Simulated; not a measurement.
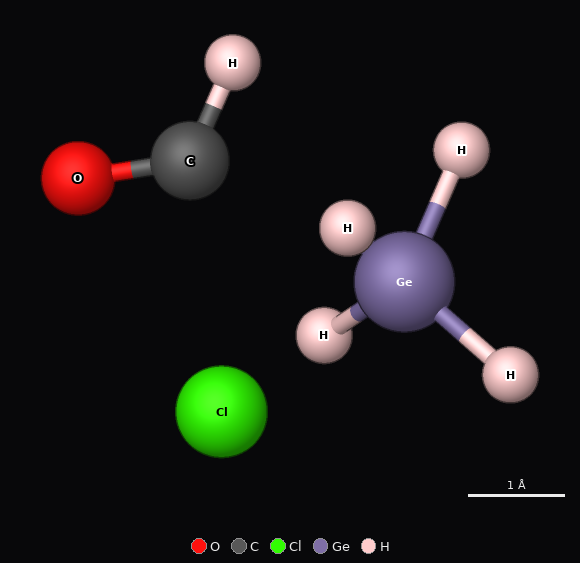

Fig. 1: The structure as given in the input (ball-and-stick view, seen at a tilt). Sticks mark near contacts. Bond lengths as drawn: C–Cl 0.05 Å, C–H 1.11 Å, C–O 1.20 Å and Ge–H 1.53 to 1.54 Å.

C2H5ClGeO (charge +1): single-point calculation

- system: C2H5ClGeO, charge +1, multiplicity 2
- method: UKS wB97/def2-SVPD

Some settings of this run were made unusual or wrong on purpose. The geometry comes from this level: PBE0-D4/def2-TZVP.

Input file:
```yaml
crystal:
  periodic: [false, false, false]
  atoms:
    - {symbol: O, position_ang: [-1.554144, 0.878525, 1.711546]}
    - {symbol: C, position_ang: [-0.447402, 0.750155, 1.274992]}
    - {symbol: C, position_ang: [-0.890303, -1.905668, 0.875136]}
    - {symbol: Cl, position_ang: [-0.890303, -1.905668, 0.825136]}
    - {symbol: Ge, position_ang: [0.326430, -0.115803, -1.341001]}
    - {symbol: H, position_ang: [0.288219, 1.585540, 1.302020]}
    - {symbol: H, position_ang: [1.105627, -0.663436, 1.011692]}
    - {symbol: H, position_ang: [-1.070501, 0.078626, -1.934669]}
    - {symbol: H, position_ang: [1.185995, 1.145443, -1.527844]}
    - {symbol: H, position_ang: [1.032231, -1.339130, -1.932039]}
basis:
  gaussian: {orbitals: def2-SVPD}
total_charge: 1
magnetization: {spin_polarized: true, initial_magnetization: 1}
hamiltonian: {xc: {name: wB97}}
scf: {lower_state_search: off}
output: {forces: true}
```

Run as:
```bash
dft run in.yaml --threads 4 --pin off --events-out ev --progress --plain --max-ram 10444MiB
```

Log:
```
Functional definition: wB97
  name "wB97"
  cite "Chai & Head-Gordon, J. Chem. Phys. 128, 084106 (2008) doi:10.1063/1.2834918"
  cite "Becke, J. Chem. Phys. 107, 8554 (1997) doi:10.1063/1.475007"
  parameter omega = 0.4/bohr
  parameter cx1 = 1.13116
  parameter cx2 = -2.74915
  parameter cx3 = 12.0900
  parameter cx4 = -5.71642
  parameter css1 = -2.55352
  parameter css2 = 11.8926
  parameter css3 = -26.9452
  parameter css4 = 17.0927
  parameter cos1 = 3.99051
  parameter cos2 = -17.0066
  parameter cos3 = 1.07292
  parameter cos4 = 8.88211
  # The coefficients of nought are those of the uniform gas.
  exchange = spin_sum(e_x_unif_sr(omega)*poly(b97_u_x, 1, cx1, cx2, cx3, cx4)) + exact_x_lr(omega)
  correlation = spin_sum(e_c_pw_same_spin*poly(b97_u_same, 1, css1, css2, css3, css4))
      + integral(e_c_pw_opposite_spin*poly(b97_u_opposite, 1, cos1, cos2, cos3, cos4))
these checks for a lower state are left out or cut short: stability, starts, cluster_reference, orbital_swaps, neighbouring_geometries, increment
1528 factors; their error is unknown
642 factors; integrals over basis functions are off by at most 2.8e-5 eV
mean field evaluation 1: about -51923.2655 eV, gradient 7.0e1 eV
mean field evaluation 2: about -51459.9380 eV, gradient 2.2e2 eV
mean field evaluation 4: about -51943.8816 eV, gradient 2.0e1 eV
mean field evaluation 8: about -51946.3142 eV, gradient 1.3e0 eV
mean field evaluation 16: about -51946.5063 eV, gradient 5.9e-1 eV
mean field evaluation 32: about -51947.1870 eV, gradient 3.4e-3 eV
a density is far from that of the atoms, so the factors are made again for it
1719 factors; integrals over basis functions are off by at most 1.2e-3 eV
647 factors; integrals over basis functions are off by at most 2.6e-5 eV
mean field -51947.18670302 eV, -1909.0239002682 hartree, gradient 8.6e-6 eV, S^2 1.686944; 0 other end points of the search recorded, 0 dependent functions left out
the calculation of the forces begins
reference -51947.18668899 eV, -1909.0238997525 hartree; 37, 36 occupied and 131, 132 virtual orbitals, 1719 factors
Total energy: -51947.18668899 eV, -1909.0238997525 hartree
Atom 0 at    -1.554144     0.878525     1.711546 Å, force     0.884603    -1.136002    -0.339943 eV/Å
Atom 1 at    -0.447402     0.750155     1.274992 Å, force    -3.036079     0.000184    -0.274197 eV/Å
Atom 2 at    -0.890303    -1.905668     0.875136 Å, force   -29.650063   -62.667005 539500.240468 eV/Å
Atom 3 at    -0.890303    -1.905668     0.825136 Å, force    35.469696    70.554015 -539501.115922 eV/Å
Atom 4 at     0.326430    -0.115803    -1.341001 Å, force    -1.285570    -3.096272     2.102191 eV/Å
Atom 5 at     0.288219     1.585540     1.302020 Å, force     0.348105    -0.530204    -0.131608 eV/Å
Atom 6 at     1.105627    -0.663436     1.011692 Å, force    -2.269248    -3.049442    -0.617273 eV/Å
Atom 7 at    -1.070501     0.078626    -1.934669 Å, force     0.068519     0.035308    -0.041580 eV/Å
Atom 8 at     1.185995     1.145443    -1.527844 Å, force    -0.122035    -0.189082     0.400897 eV/Å
Atom 9 at     1.032231    -1.339130    -1.932039 Å, force    -0.407929     0.078500    -0.223034 eV/Å
Dipole moment:    -0.063864    -0.411017     0.356900 e Å
Checks for a lower state left out: stability, starts, cluster_reference, orbital_swaps, neighbouring_geometries, increment
```

Outcome:

- outcome: converged
- total energy: −51947.1867 eV
- ⟨S²⟩: 1.687
- largest force (length of the vector): 539501.122 eV/Å
- hardware: 4 threads of Arm Neoverse V2, 23 GiB of memory available, shared host
- wall time: 37 s (CPU time 2.4 min)
- peak memory: 0.7 GiB

What went wrong:

This input holds a deliberate fault: two atoms are placed far too close. The run converged all the same; its numbers are those of the faulty input and shouldn't be used. ⟨S²⟩ is 1.69 against 0.75 for a pure state: the solution is spin-contaminated.
